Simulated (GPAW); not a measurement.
**CaZn2As2 (P-3m1): G0W0 on several meshes in GPAW**

How does the mesh move the gap of CaZn2As2 (P-3m1)?

Program: GPAW 26.7.0. Level of theory: LDA and many-body steps on it, plane waves. Results are calculated unless marked as measured.

**1. Set-up**

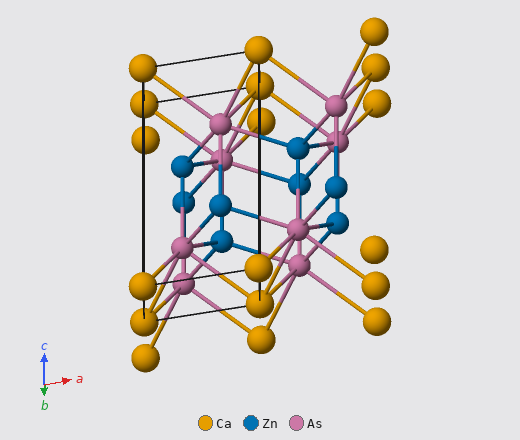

The cell as given, from a free direction (calcium orange, zinc blue, arsenic pink). 2×2×1 cells are drawn. Bonds to atoms that aren't drawn are left out. Some periodic images of atoms are drawn too.

Structure file:

```xyz
5
Lattice="4.1620 0.0000 0.0000 -2.0810 3.6044 0.0000 0.0000 0.0000 7.0100" Properties=species:S:1:pos:R:3 pbc="T T T"
Ca    0.0000    0.0000    0.0000
Zn    0.0000    2.4029    4.4184
Zn    2.0810    1.2015    2.5916
As    0.0000    2.4029    1.8107
As    2.0810    1.2015    5.1993
```

The cell and positions come from the Crystallography Open Database and are kept as given unless a step says otherwise.

**2. Empty states on the mesh, 3×3×2 mesh, 363 bands**

This step: GPAW 26.7.0; DFT, LDA, plane waves, PAW.

The sums over transitions need many empty states on a uniform mesh; this step solves for them.

run.py reads:

```python
import json
import numpy as np
from gpaw.mpi import world
from gpaw import GPAW

calc = GPAW('gs.gpw').fixed_density(kpts={'size': (3, 3, 2), 'gamma': True},
    parallel={'domain': 1, 'band': 1},
    txt='nscf.txt')
calc.diagonalize_full_hamiltonian(nbands=363)
calc.write('full.gpw', mode='all')
res = {}
kpts = calc.get_ibz_k_points()
res['kpts'] = kpts
res['eigenvalues'] = [calc.get_eigenvalues(kpt=k) for k in range(len(kpts))]
res['n_electrons'] = calc.get_number_of_electrons()

if world.rank == 0:
    with open('result.json', 'w') as f:
        json.dump(res, f, default=lambda x: x.tolist())
```

Launch:

```
> mpirun -n 4 gpaw python run.py
```

Numbers of over 12 decimals in the logs are rounded to 6 here.

The program printed:

```text
Diagonalizing LCAO Hamiltonian
Converting LCAO to pw mode
convergence criteria:
- Maximum integral of absolute [eigenst]ate change: 4e-08 eV^2 / valence electron
maximum number of iterations: 100

SCF iterations
|iter     |     time |      energy | eigst |  dens |
|iter:   1|  |             | +1.36 |       |
|iter:   2|  |             | +0.72 |       |
|iter:   3|  |             | +0.57 |       |
[...]
|iter:  48|  |             | -3.00 |       |
|iter:  49|  |             | -3.03 |       |
[... further lines of this kind ...]
|iter:  96|  |             | -7.47c|       |
SCF steps: 96
  __  _  _
 | _ |_)|_||  |
 |__||  | ||/\| - 26.7.0

Input parameters:
  mode=PW(ecut=600.0),
  convergence={'density': 1e-06, 'bands': -3},
  gpts=array([24, 24, 40]),
  kpts=MonkhorstPack(size=(3, 3, 2), gamma=True),
  maxiter=100,
  nbands=30,
  occupations=Occupations(name='fermi-dirac', width=0.001, fixmagmom=False),
  parallel={'domain': 1, 'band': 1},
  xc=XC(name='LDA')
Matrix size: 3503x3503
# Writing to full.gpw (mode='all')
  [... matrices ...]

timing:  # [seconds]
  Total: 63.718  # ━━━━━━━━━━━━━━━━━━━━━━━━━━━━━━━━━━━━━━━━━━━━━━━━━━━━━━━━━━
```

Run time: 83 s. Hardware: 4 MPI ranks of Arm Neoverse V2, shared host; peak memory 3.9 GiB.

This step gave:

* gap: 0.2905 eV
* k of the valence top: 0, 0, 0
* k of the conduction bottom: 0, 0, 0
* least direct gap: 0.2905 eV
* k points computed: 6
* lowest point of the top converged band, above the valence top: 115.7143 eV

On this mesh the gap is 0.290 eV.

**3. 3×3×2**

G0W0 replaces the xc potential by the self-energy, built once from these orbitals. Only a window of levels is corrected, while the sums run over the empty bands that the input names.

This step: G0W0 on LDA, plane waves, PAW.

run.py reads:

```python
import json
import numpy as np
from gpaw.mpi import world
from gpaw.response.g0w0 import G0W0

gw = G0W0('full.gpw',
    filename='gw',
    kpts=[0],
    bands=(20, 24),
    ecut=78,
    nbands=164,
    integrate_gamma='WS',
    ppa=True)
gw.calculate()
res = {mode: {k: v for k, v in r.items() if k != 'sigma_eskwn'}
       for mode, r in gw.all_results.items()}

if world.rank == 0:
    with open('result.json', 'w') as f:
        json.dump(res, f, default=lambda x: x.tolist())
```

Launch:

```
> mpirun -n 4 gpaw python run.py
```

The program printed:

```text
Using integrator: PointIntegrator
FrequencyGridDescriptor(from 0.000+0.000j to 0.000+27.211j eV, 2 points)
Nonperiodic BCs:  [False False False]
Using integrator: PointIntegrator
FrequencyGridDescriptor(from 0.000+0.000j to 0.000+27.211j eV, 2 points)
Nonperiodic BCs:  [False False False]
  ___  _ _ _
 |   || | | |
 | | || | | |
 |__ ||_____|
 |___|

BZ k-points: Symmetries present (total): 12

  [... matrices ...]
18 k-points: 3 x 3 x 2 Monkhorst-Pack grid + [0.000000,0.000000,1/4]
6 k-points in the irreducible part of the Brillouin zone
       k-points in crystal coordinates                weights
   0:     0.00000000    0.00000000    0.00000000          1/18
   1:     0.00000000    0.00000000    0.50000000          1/18
   2:     0.33333333    0.00000000    0.00000000          6/18
   3:     0.33333333    0.00000000    0.50000000          6/18
   4:     0.33333333    0.33333333    0.00000000          2/18
   5:     0.33333333    0.33333333    0.50000000          2/18

Distributing spins, k-points and bands (1 x 1 x 4) over 4 processes
Number of blocks: 1

Quasi particle states:
k-points (IBZ indices): [0]
Band range: (20, 24)
  [... matrices ...]
Computational parameters:
Plane wave cut-off: 78 eV
Number of bands: 164
Coulomb cutoff: None
Broadening: 0.1 eV

fxc modes: GW
Kernel: RPA
Using Godby-Needs plasmon-pole approximation:
  Fitting energy: i*E0, E0 = 1.000 Hartree
Summing all q:

Calculating screened Coulomb potential
No Coulomb truncation
FrequencyGridDescriptor(from 0.000+0.000j to 0.000+27.211j eV, 2 points)
Removing empty qpoint cache files...

Calculating chi0 body with:
    Ground state adapter containing:
    Number of spins: 1
    Number of kpoints: 18
    Number of irreducible kpoints: 6
    Number of completely occupied states: 22
    Number of partially occupied states: 22
    Occupied states memory: 7.734375 M / cpu

    Linear response parametrization:
    q_c: [0.0, 0.0, 0.0]
    Number of frequency points: 2
    Planewave cutoff: 78.0
    Number of bands: 164
    Number of planewaves: 149
    Broadening (eta): 1e-06
    comm.size: 4
    kncomm.size: 4
    blockcomm.size: 1

    Memory estimate of potentially large arrays:
        chi0_wGG: 0.677521 M / cpu
Integrating chi0 body.

Symmetries of q_c:
    Direct symmetries (Uq -> q): 12
    Indirect symmetries (TUq -> q): 0
In total 12 allowed symmetries.

  [... matrices ...]
6 groups of equivalent kpoints. 66.666667% reduction.

Integral kind: response function
Integrating chi0 head and wings.

Symmetries of q_c:
    Direct symmetries (Uq -> q): 12
    Indirect symmetries (TUq -> q): 0
In total 12 allowed symmetries.

  [... matrices ...]
6 groups of equivalent kpoints. 66.666667% reduction.

Integral kind: response function wings

Calculating chi0 body with:
    Ground state adapter containing:
    Number of spins: 1
    Number of kpoints: 18
    Number of irreducible kpoints: 6
    Number of completely occupied states: 22
    Number of partially occupied states: 22
    Occupied states memory: 7.734375 M / cpu

[... the further q-points ...]

Results:
f:      Occupation numbers
eps:     KS-eigenvalues [eV]
vxc:     KS vxc [eV]
exx:     Exact exchange [eV]
sigma:   Self-energies [eV]
dsigma:  Self-energy derivatives
Z:       Renormalization factors
qp:      QP-energies [eV]

k-point 0 (0): (0.000, 0.000, 0.000)                GW
band       f     eps     vxc     exx   sigma  dsigma       Z      qp
                                                                   GW
  20   1.000   5.577 -16.740 -18.432   1.609  -0.273   0.786   5.512
  21   1.000   5.577 -16.740 -18.432   1.609  -0.273   0.786   5.512
  22   0.000   5.867 -15.011 -10.349  -3.626  -0.265   0.790   6.685
  23   0.000   6.339 -14.142  -9.283  -3.806  -0.258   0.795   7.176
```

Run time: 24 s. Hardware: 4 MPI ranks; peak memory 1.6 GiB.

Numbers from this step:

```yaml
g0w0_gap_on_the_points_computed: 1.174 eV
least_direct_g0w0_gap_on_the_computed_points: 1.174 eV
z_at_the_valence_top: 0.7856
z_at_the_conduction_bottom: 0.7902
starting_gap_on_the_mesh: 0.2905 eV
k_of_the_valence_top: 0, 0, 0
k_of_the_conduction_bottom: 0, 0, 0
```

The gap on the mesh goes from 0.29 eV to 1.17 eV, a correction of +0.88 eV.

**4. Empty states on the mesh, 3×3×1 mesh, 174 bands**

This step: DFT, LDA, plane waves, PAW.

run.py reads:

```python
import json
import numpy as np
from gpaw.mpi import world
from gpaw import GPAW

calc = GPAW('gs.gpw').fixed_density(kpts={'size': (3, 3, 1), 'gamma': True},
    nbands=203,
    convergence={'bands': 174},
    txt='nscf.txt')
calc.write('full.gpw', mode='all')
res = {}
kpts = calc.get_ibz_k_points()
res['kpts'] = kpts
res['eigenvalues'] = [calc.get_eigenvalues(kpt=k) for k in range(len(kpts))]
res['n_electrons'] = calc.get_number_of_electrons()

if world.rank == 0:
    with open('result.json', 'w') as f:
        json.dump(res, f, default=lambda x: x.tolist())
```

Launch:

```
> mpirun -n 4 gpaw python run.py
```

The program printed:

```text
Diagonalizing LCAO Hamiltonian
Converting LCAO to pw mode
convergence criteria:
- Maximum integral of absolute [eigenst]ate change: 4e-08 eV^2 / valence electron
maximum number of iterations: 100

SCF iterations
|iter     |     time |      energy | eigst |  dens |
|iter:   1|  |             | +4.49 |       |
|iter:   2|  |             | +3.23 |       |
|iter:   3|  |             | +2.18 |       |
[...]
|iter:  16|  |             | -6.74 |       |
|iter:  17|  |             | -7.34 |       |
|iter:  18|  |             | -7.57c|       |
SCF steps: 18
  __  _  _
 | _ |_)|_||  |
 |__||  | ||/\| - 26.7.0

Input parameters:
  mode=PW(ecut=600.0),
  convergence={'bands': 174},
  gpts=array([24, 24, 40]),
  kpts=MonkhorstPack(size=(3, 3, 1), gamma=True),
  maxiter=100,
  nbands=203,
  occupations=Occupations(name='fermi-dirac', width=0.001, fixmagmom=False),
  parallel={},
  xc=XC(name='LDA')
# Writing to full.gpw (mode='all')
  [... matrices ...]

timing:  # [seconds]
  Total: 0.041  # ━━━━━━━━━━━━━━━━━━━━━━━━━━━━━━━━━━━━━━━━━━━━━━━━━━━━━━━━━━━
```

Run time: 22 s. Hardware: 4 MPI ranks; peak memory 0.76 GiB; 88 s of CPU time.

This step gave:

```yaml
gap: 0.2905 eV
k_of_the_valence_top: 0, 0, 0
k_of_the_conduction_bottom: 0, 0, 0
least_direct_gap: 0.2905 eV
k_points_computed: 3
lowest_point_of_the_top_converged_band_above_the_valence_top: 64.8776 eV
```

On this mesh the gap is 0.290 eV.

**5. 3×3×1**

This step: G0W0 on LDA, plane waves, PAW.

run.py reads:

```python
import json
import numpy as np
from gpaw.mpi import world
from gpaw.response.g0w0 import G0W0

gw = G0W0('full.gpw',
    filename='gw',
    kpts=[0],
    bands=(20, 24),
    ecut=78,
    nbands=164,
    integrate_gamma='WS',
    ppa=True)
gw.calculate()
res = {mode: {k: v for k, v in r.items() if k != 'sigma_eskwn'}
       for mode, r in gw.all_results.items()}

if world.rank == 0:
    with open('result.json', 'w') as f:
        json.dump(res, f, default=lambda x: x.tolist())
```

Launch:

```
> mpirun -n 4 gpaw python run.py
```

The program printed:

```text
Using integrator: PointIntegrator
FrequencyGridDescriptor(from 0.000+0.000j to 0.000+27.211j eV, 2 points)
Nonperiodic BCs:  [False False False]
Using integrator: PointIntegrator
FrequencyGridDescriptor(from 0.000+0.000j to 0.000+27.211j eV, 2 points)
Nonperiodic BCs:  [False False False]
  ___  _ _ _
 |   || | | |
 | | || | | |
 |__ ||_____|
 |___|

BZ k-points: Symmetries present (total): 12

  [... matrices ...]
9 k-points: 3 x 3 x 1 Monkhorst-Pack grid
3 k-points in the irreducible part of the Brillouin zone
       k-points in crystal coordinates                weights
   0:     0.00000000    0.00000000    0.00000000          1/9
   1:     0.33333333    0.00000000    0.00000000          6/9
   2:     0.33333333    0.33333333    0.00000000          2/9

Distributing spins, k-points and bands (1 x 1 x 4) over 4 processes
Number of blocks: 1

Quasi particle states:
k-points (IBZ indices): [0]
Band range: (20, 24)
  [... matrices ...]
Computational parameters:
Plane wave cut-off: 78 eV
Number of bands: 164
Coulomb cutoff: None
Broadening: 0.1 eV

fxc modes: GW
Kernel: RPA
Using Godby-Needs plasmon-pole approximation:
  Fitting energy: i*E0, E0 = 1.000 Hartree
Summing all q:

Calculating screened Coulomb potential
No Coulomb truncation
FrequencyGridDescriptor(from 0.000+0.000j to 0.000+27.211j eV, 2 points)
Removing empty qpoint cache files...

Calculating chi0 body with:
    Ground state adapter containing:
    Number of spins: 1
    Number of kpoints: 9
    Number of irreducible kpoints: 3
    Number of completely occupied states: 22
    Number of partially occupied states: 22
    Occupied states memory: 7.734375 M / cpu

    Linear response parametrization:
    q_c: [0.0, 0.0, 0.0]
    Number of frequency points: 2
    Planewave cutoff: 78.0
    Number of bands: 164
    Number of planewaves: 149
    Broadening (eta): 1e-06
    comm.size: 4
    kncomm.size: 4
    blockcomm.size: 1

    Memory estimate of potentially large arrays:
        chi0_wGG: 0.677521 M / cpu
Integrating chi0 body.

Symmetries of q_c:
    Direct symmetries (Uq -> q): 12
    Indirect symmetries (TUq -> q): 0
In total 12 allowed symmetries.

  [... matrices ...]
3 groups of equivalent kpoints. 66.666667% reduction.

Integral kind: response function
Integrating chi0 head and wings.

Symmetries of q_c:
    Direct symmetries (Uq -> q): 12
    Indirect symmetries (TUq -> q): 0
In total 12 allowed symmetries.

  [... matrices ...]
3 groups of equivalent kpoints. 66.666667% reduction.

Integral kind: response function wings

Calculating chi0 body with:
    Ground state adapter containing:
    Number of spins: 1
    Number of kpoints: 9
    Number of irreducible kpoints: 3
    Number of completely occupied states: 22
    Number of partially occupied states: 22
    Occupied states memory: 7.734375 M / cpu

[... the further q-points ...]

Results:
f:      Occupation numbers
eps:     KS-eigenvalues [eV]
vxc:     KS vxc [eV]
exx:     Exact exchange [eV]
sigma:   Self-energies [eV]
dsigma:  Self-energy derivatives
Z:       Renormalization factors
qp:      QP-energies [eV]

k-point 0 (0): (0.000, 0.000, 0.000)                GW
band       f     eps     vxc     exx   sigma  dsigma       Z      qp
                                                                   GW
  20   1.000   5.577 -16.740 -18.507   1.738  -0.279   0.782   5.554
  21   1.000   5.577 -16.740 -18.507   1.738  -0.279   0.782   5.554
  22   0.000   5.867 -15.011 -10.402  -3.637  -0.271   0.787   6.632
  23   0.000   6.339 -14.142  -9.145  -3.990  -0.264   0.791   7.135
```

Wall time 10 s (4 MPI ranks); peak memory 1.5 GiB.

Numbers from this step:

- G0W0 gap on the points computed: 1.078 eV
- least direct G0W0 gap on the computed points: 1.078 eV
- Z at the valence top: 0.7816
- Z at the conduction bottom: 0.7866
- starting gap on the mesh: 0.2905 eV
- k of the valence top: 0, 0, 0
- k of the conduction bottom: 0, 0, 0

Against G0W0 in GPAW (3×3×2 mesh, 164 bands, screening to 78 eV, Godby-Needs plasmon pole), the gap moves by −0.096 eV.

**6. Side by side**

Times are wall times on 4 MPI ranks of Arm Neoverse V2, shared host, good to a factor of about two.

```csv
run,mesh,bands,screening cutoff (eV),DFT gap (eV),gap on the mesh (eV),direct (eV),time
3×3×2,3×3×2,164,78,0.290,1.174,1.174,24 s
3×3×1,3×3×1,164,78,0.290,1.078,1.078,10 s
```

**7. Summary of results**

| Item | Value |
| --- | --- |
| 3×3×2 | 1.174 eV |
| 3×3×1 | 1.078 eV |
| known limits | not at the basis limit; no spin-orbit coupling; coarse k mesh |

3×3×1: −0.096 eV against 3×3×2. Bands and cutoff are finite, so the gap is not at the basis limit. The miss can reach some tenths of an eV and take either sign; the mesh is an error of its own. These stock PAW sets were not made for GW; the filled d or f shell of As lies in the frozen core, which bears on start and correction. In the G0W0 runs levels were corrected at 1 k point alone, so a gap called «on the mesh» is the least over those, and an edge elsewhere would be missed. The 3×3×2 mesh is coarse for this cell, which bears on the long-range parts of exchange and screening. Mesh or cutoff lie under what a gap needs, so these runs test behaviour and cost; their gaps are not to be quoted. The many-body steps are scalar-relativistic: spin-orbit coupling is not in them.

[Paths, hosts, dates, memory and timing lines, banners, echoed tables and standing remarks are left out of the program output.]

[Logs are printed without paths, hosts, clocks, repeated set-up lines and the standing remarks that a program may print on its own settings, such as how far it seeks lower states.]

[Runs of the session that timed out or met a known fault of the program may be left out.]

[Hosts, paths, dates, database ids (printed as entryN), source tags and the programs' standing remarks are cut or masked in the printed files.]
